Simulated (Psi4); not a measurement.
# SO2 (sulfur dioxide): a chain of runs

We compute a geometry optimisation (B3LYP/6-31G*), then vibrational wavenumbers, then the energy (MP2/def2-TZVPP) of SO2 (sulfur dioxide). 

The results are computed with Psi4 1.11.

**What was measured.**

NIST CCCBDB quotes, for the gas: dipole moment 1.63 D.

How close the calculation comes is told below.

**1. The structure to begin with**

SO2 has 3 atoms, charge 0, and is taken as a singlet. SMILES: `O=S=O`. All atoms were displaced at random from a relaxed shape. The run starts from this shape.

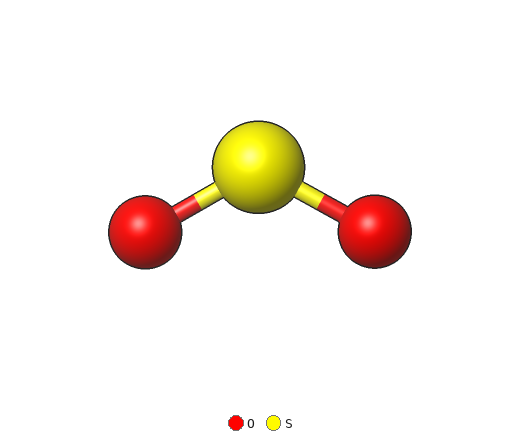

The structure, seen from a chosen angle (oxygen red, sulfur yellow).

**2. A geometry optimisation at B3LYP/6-31G(d) (density fitting, Cartesian functions) (run 1)**

calc.dat

```
memory 1600 MB

molecule m {
  O     -0.927832     0.695393    -0.521381
  S      0.213378     0.340774     0.206116
  O      0.680050    -0.952481     0.212057
  units angstrom
}

set {
  reference rks
  geom_maxiter 60
}

optimize('b3lyp/6-31G*')
```

On the command line:

```bash
psi4 -n 1 calc.dat calc.out
```

calc.out:

```text
[...]
  Running in cs symmetry.
[...]
  Nuclear repulsion =  111.695885729334492
[...]
  Multiplicity = 1
[...]
  Nalpha       = 16
  Nbeta        = 16
[...]
    Number of basis functions: 49
[...]
   @DF-RKS iter   1:  -548.34132940290840    4.20228e-01   2.07060e-02 ADIIS/DIIS
[...]
   @DF-RKS iter   7:  -548.58733853989747    1.13687e-13   2.51175e-09 DIIS
[...]
  @DF-RKS Final Energy:  -548.58733853989747
   => Energetics <=
    Nuclear Repulsion Energy =            105.9765185919936528
    One-Electron Energy =                -965.9965019554597347
    Two-Electron Energy =                 345.9890290809920543
    DFT Exchange-Correlation Energy =     -34.5563842574235238
    Empirical Dispersion Energy =           0.0000000000000000
    VV10 Nonlocal Energy =                  0.0000000000000000
    Total Energy =                       -548.5873385398974733
[...]
  -Total Gradient:
     Atom            X                  Y                   Z
    ------   -----------------  -----------------  -----------------
       1       -0.000025511035     0.000073231265     0.000000000000
       2        0.000160259639    -0.000041627116     0.000000000000
       3        0.000030039594     0.000137039224     0.000000000000
[...]
    Final optimized geometry and variables:
    Molecular point group: cs
    Full point group: Cs
    Geometry (in Angstrom), charge = 0, multiplicity = 1:
    O           -1.162549083351     0.614624204655     0.000000000000
    S            0.259045096628     0.265848871878     0.000000000000
    O            0.644746490231    -1.146026794508     0.000000000000
    Psi4 run time: 0:00:22.65
[...]
```

The script printed:

```text
Optimizer: Optimization complete!
```

Wall time 25 s (1 thread of Intel Xeon Platinum 8259CL at 2.50GHz (Skylake/Cascade Lake), shared host); peak memory 0.32 GiB.

Steps, from the record of the run:

```tsv
step	energy from the first frame kept (eV)	largest force (eV/Å)
0	0.0000	7.1866
1	-0.3750	2.4841
2	-0.4352	0.5608
3	-0.4382	0.1577
4	-0.4384	0.0546
5	-0.4384	0.0230
6	-0.4384	0.0085
```

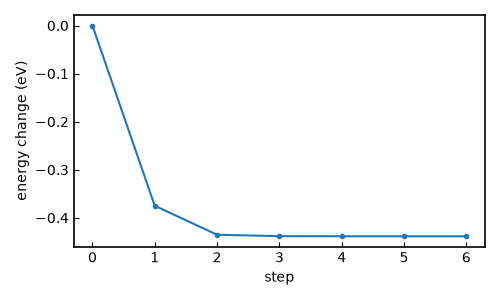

Energy along the run.

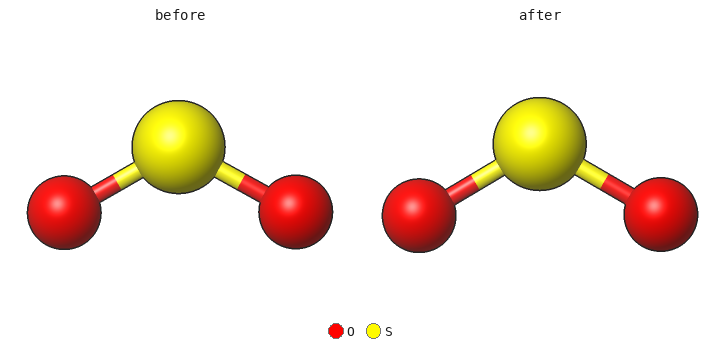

Before and after, at one scale.

After the run. Bond lengths: O1–S2 1.464 Å, S2–O3 1.464 Å. Angles: O1–S2–O3 119.1°.

**3. Vibrational wavenumbers at B3LYP/6-31G(d) (density fitting, Cartesian functions) (run 2)**

calc.in

```
memory 1600 mb

molecule mol {
  0 1
  O     -0.972729     0.707985    -0.550347
  S      0.223984     0.366410     0.220224
  O      0.703745    -1.016317     0.212823
  units angstrom
}

set {
  basis                      6-31G*
  t                          600.0
  rotational_symmetry_number 2
}

frequencies('b3lyp')
```

On the command line:

```bash
psi4 calc.in calc.out -n 1
```

calc.out:

```text
[...]
  Running in cs symmetry.
[...]
  Nuclear repulsion =  105.976497471004123
[...]
  Multiplicity = 1
[...]
  Nalpha       = 16
  Nbeta        = 16
[...]
    Number of basis functions: 49
[...]
   @DF-RKS iter   1:  -548.33983628549606    1.31701e-01   2.10022e-02 ADIIS/DIIS
[...]
  Running in c1 symmetry.
[...]
   @DF-RKS iter  10:  -548.58733853962531   -3.63798e-11   9.87195e-09 DIIS
[...]
  @DF-RKS Final Energy:  -548.58733853962531
   => Energetics <=
    Nuclear Repulsion Energy =            105.9764892818891440
    One-Electron Energy =                -965.9964443459207359
    Two-Electron Energy =                 345.9890004066336928
    DFT Exchange-Correlation Energy =     -34.5563838822275216
    Empirical Dispersion Energy =           0.0000000000000000
    VV10 Nonlocal Energy =                  0.0000000000000000
    Total Energy =                       -548.5873385396253070
[...]
  -Total Gradient:
     Atom            X                  Y                   Z
    ------   -----------------  -----------------  -----------------
       1       -0.000026089825     0.000073338636    -0.000000039944
       2        0.000160650428    -0.000040926006    -0.000000029518
       3        0.000030227180     0.000136230842    -0.000000102112
[...]
  ==> Harmonic Vibrational Analysis <==
[...]
  Freq [cm^-1]                 501.0930           1141.4359           1337.3036
[...]
  IR activ [km/mol]            33.9473             27.6416             165.0486
[...]
  Total E_0, Enthalpy at 0 [K]                                                         -548.58054998 [Eh]
[...]
  Total H, Enthalpy at  600.00 [K]                                                     -548.57135062 [Eh]
[...]
  Total G, Gibbs energy at  600.00 [K]                                                 -548.63531103 [Eh]
[...]
```

Standard output:

```text
Warning: used thermodynamics relations inappropriate for low-frequency modes: ['501.0930']
```

Run time: 45 s. Hardware: 1 thread of Intel Xeon Platinum 8259CL at 2.50GHz (Skylake/Cascade Lake), shared host; peak memory 0.31 GiB.

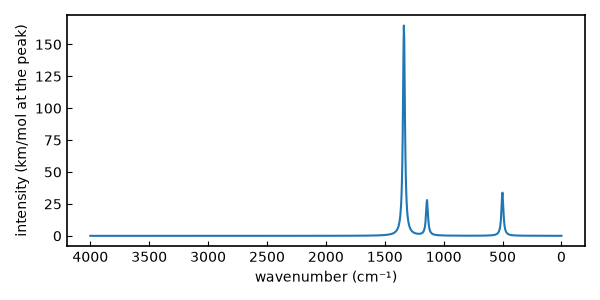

Harmonic infrared spectrum, unscaled, lines broadened by 10 cm⁻¹.

**4. A single-point energy at MP2/def2-TZVPP (density fitting, density fitting for correlation) (run 3)**

input.inp

```
memory 1600 mb

molecule {
  0 1
  O     -0.972729     0.707985    -0.550347
  S      0.223984     0.366410     0.220224
  O      0.703745    -1.016317     0.212823
  units angstrom
  symmetry c1
}

set {
  reference rhf
  num_frozen_docc 7
}

energy_value, wavefunction = energy('mp2/def2-TZVPP', return_wfn=True)
print_variables()
```

On the command line:

```bash
psi4 -n 1 input.inp input.out
```

input.out:

```text
[...]
  Running in c1 symmetry.
[...]
  Nuclear repulsion =  105.976497471004109
[...]
  Multiplicity = 1
[...]
  Nalpha       = 16
  Nbeta        = 16
[...]
    Number of basis functions: 104
[...]
   @DF-RHF iter   1:  -547.15480535256063   -3.30075e-01   5.66295e-03 DIIS/ADIIS
[...]
   @DF-RHF iter  12:  -547.29326740394549   -1.18234e-11   5.38136e-09 DIIS
[...]
    Orbital Energies [Eh]
    ---------------------
    Doubly Occupied:
       1A    -92.178739     2A    -20.627434     3A    -20.627395
       4A     -9.158815     5A     -6.840611     6A     -6.839777
       7A     -6.838401     8A     -1.482893     9A     -1.385458
      10A     -0.874409    11A     -0.693010    12A     -0.682749
      13A     -0.651607    14A     -0.538956    15A     -0.513945
      16A     -0.497132
[...]
  @DF-RHF Final Energy:  -547.29326740394549
   => Energetics <=
    Nuclear Repulsion Energy =            105.9764974710041088
    One-Electron Energy =                -965.6768627618018854
    Two-Electron Energy =                 312.4070978868522843
    Total Energy =                       -547.2932674039454923
[...]
 Multipole Moments:
 ------------------------------------------------------------------------------------
     Multipole            Electronic (a.u.)      Nuclear  (a.u.)        Total (a.u.)
 ------------------------------------------------------------------------------------
 L = 1.  Multiply by 2.5417464519 to convert [e a0] to [Debye]
 Dipole X            :          0.6057125            0.0043479            0.6100604
 Dipole Y            :          0.6212672            0.0044621            0.6257293
 Dipole Z            :          0.0000000            0.0000000            0.0000000
 Magnitude           :                                                    0.8739055
[...]
```

Wall time 4.5 s (1 thread of Intel Xeon Platinum 8259CL at 2.50GHz (Skylake/Cascade Lake), shared host); peak memory 0.22 GiB.

**5. Outcome**

```
                                                                   quantity             value
                               run 1, B3LYP/6-31G*: total energy at the end     -548.58734 Eh
                                         run 1, B3LYP/6-31G*: dipole moment            1.78 D
                                           run 1, B3LYP/6-31G*: HOMO energy          -8.99 eV
                                           run 1, B3LYP/6-31G*: LUMO energy          -3.62 eV
                                         run 1, B3LYP/6-31G*: HOMO–LUMO gap           5.37 eV
                            run 2, B3LYP/6-31G*: lowest harmonic wavenumber          501 cm⁻¹
                           run 2, B3LYP/6-31G*: highest harmonic wavenumber         1337 cm⁻¹
                                     run 2, B3LYP/6-31G*: zero-point energy       17.8 kJ/mol
run 2, B3LYP/6-31G*: ideal-gas entropy at 600 K (symmetry number 2 as used)  66.9 cal/(mol K)
                                        run 3, MP2/def2-TZVPP: total energy     -547.95703 Eh
                 run 3, MP2/def2-TZVPP: HOMO energy (Hartree–Fock orbitals)         -13.53 eV
                 run 3, MP2/def2-TZVPP: LUMO energy (Hartree–Fock orbitals)           0.07 eV
               run 3, MP2/def2-TZVPP: HOMO–LUMO gap (Hartree–Fock orbitals)          13.60 eV
         run 3, MP2/def2-TZVPP: correlation energy (7 core orbitals frozen)        -663.8 mEh
```

**Reading.** The optimisation (run 1, B3LYP/6-31G*) took 7 steps and changed the energy by -0.438 eV. All 3 modes (run 2, B3LYP/6-31G*) are real, so the shape is a minimum at this level. At B3LYP/6-31G*: The measured dipole moment is 1.63 D (NIST CCCBDB); the computed value is 0.15 D (9 %) too high.
